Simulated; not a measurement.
# How diamond expands on heating

Diamond (C), cubic, space group Fd3̄m (No. 227); a = 3.557 Å. Computed with PBE+D3(BJ) phonons from the program in the quasi-harmonic approximation.

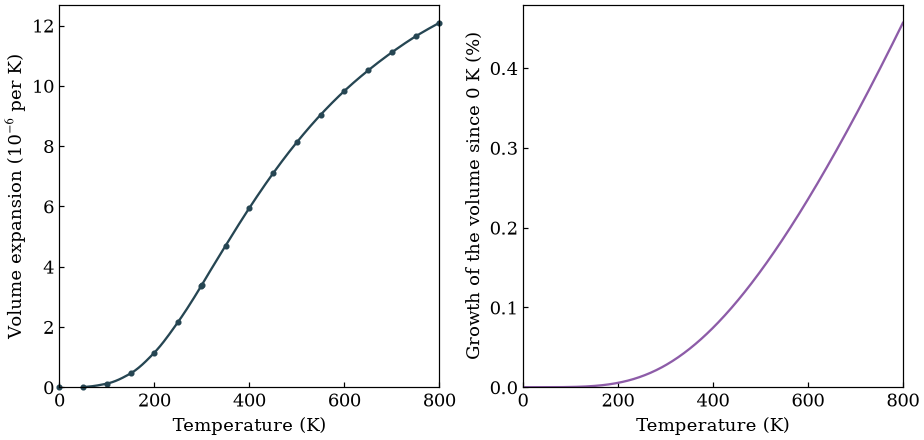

At 300 K the volume grows by 3.4 × 10⁻⁶ per kelvin, which is 1.1 × 10⁻⁶ for a length. From 0 to 800 K the volume grows by 0.46 % in all. These are quasi-harmonic values: phonons at several volumes, no other anharmonic effects.

The run (DFPT phonons and thermal expansion, PBE+D3(BJ), C, 2 atoms, k-mesh 12×12×12, cutoff 487.2 eV, q-mesh 6×6×6) took 10 min on 4 threads of Arm Neoverse N1, shared host.
